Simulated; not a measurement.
**Single-point calculation, with input and output: GeH3F**

The run: single-point calculation of GeH3F. Method and program: RKS PBE-QIDH (frozen core)/def2-TZVP.

The geometry comes from this level: PBE-D4/def2-TZVP.

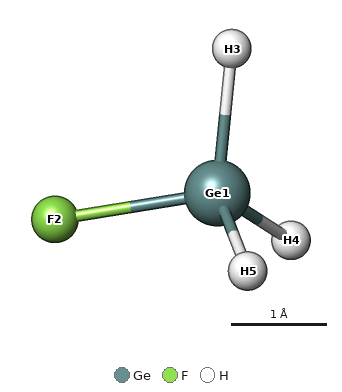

Figure 1. The input geometry (ball-and-stick view, seen at a tilt; atoms are numbered from 1 in the order of the input). Sticks mark near contacts.

## Key numbers

| quantity | value |
| --- | --- |
| outcome | converged |
| total energy | −59266.7705 eV |
| mean-field energy | −59261.6160 eV |
| SCF solution under orbital rotations | stable |
| hardware | 4 threads of Intel Xeon @ 2.50GHz, 180 GiB of memory available, shared host |
| wall time | 3.4 s (CPU time 6.2 s) |
| peak memory | 0.14 GiB |

## Input file
```yaml
crystal:
  periodic: [false, false, false]
  atoms:
    - {symbol: Ge, position_ang: [-0.000640, 0.001036, -0.095352]}
    - {symbol: F, position_ang: [0.010865, -0.019372, 1.670133]}
    - {symbol: H, position_ang: [1.479834, 0.011059, -0.534511]}
    - {symbol: H, position_ang: [-0.749072, 1.288148, -0.505148]}
    - {symbol: H, position_ang: [-0.740986, -1.280872, -0.535122]}
basis:
  gaussian: {orbitals: def2-TZVP, initial_orbitals: start.molden}
hamiltonian: {xc: {name: PBE-QIDH}}
scf: {omitted_lower_state_checks: [starts]}
```

Command:
```bash
dft run in.yaml --threads 4 --pin off --events-out ev --progress --plain --max-ram 3916MiB
```

## Output
```
Functional definition: PBE-QIDH
  name "PBE-QIDH"
  cite "Brémond, Sancho-García, Pérez-Jiménez & Adamo, J. Chem. Phys. 141, 031101 (2014) doi:10.1063/1.4890314"
  cite "Perdew, Burke & Ernzerhof, Phys. Rev. Lett. 77, 3865 (1996) doi:10.1103/PhysRevLett.77.3865"
  parameter a = 3^(-1/3)
  parameter c = 1/3
  exchange = (1 - a)*pbe_x + a*exact_x
  correlation = (1 - c)*pbe_c + c*(mp2_os + mp2_ss)
these checks for a lower state are left out or cut short: starts
681 factors; integrals over basis functions are off by at most 1.0e-3 eV
mean field evaluation 1: about -59261.3229 eV, gradient 1.7e1 eV
mean field evaluation 2: about -59261.5563 eV, gradient 3.3e-1 eV
mean field evaluation 4: about -59261.6160 eV, gradient 1.5e-3 eV
mean field evaluation 8: about -59261.6160 eV, gradient 2.4e-6 eV
mean field -59261.61601165 eV, -2177.8242194622 hartree, gradient 2.3e-6 eV, S^2 0.000000; 0 other end points of the search recorded, 0 dependent functions left out
10 core orbitals not correlated: weight in the atoms' cores, before any rotation towards them, 1.000 or more for the frozen orbitals, at most 0.000 for the correlated occupied ones
reference -59261.61602123 eV, -2177.8242198143 hartree; 12, 12 occupied and 75, 75 virtual orbitals, 681 factors
second order -15.46352184 eV of doubles, -0.00000000 eV of singles
Total energy: -59266.77052852 eV, -2178.0136444630 hartree
Checks for a lower state left out: starts
```
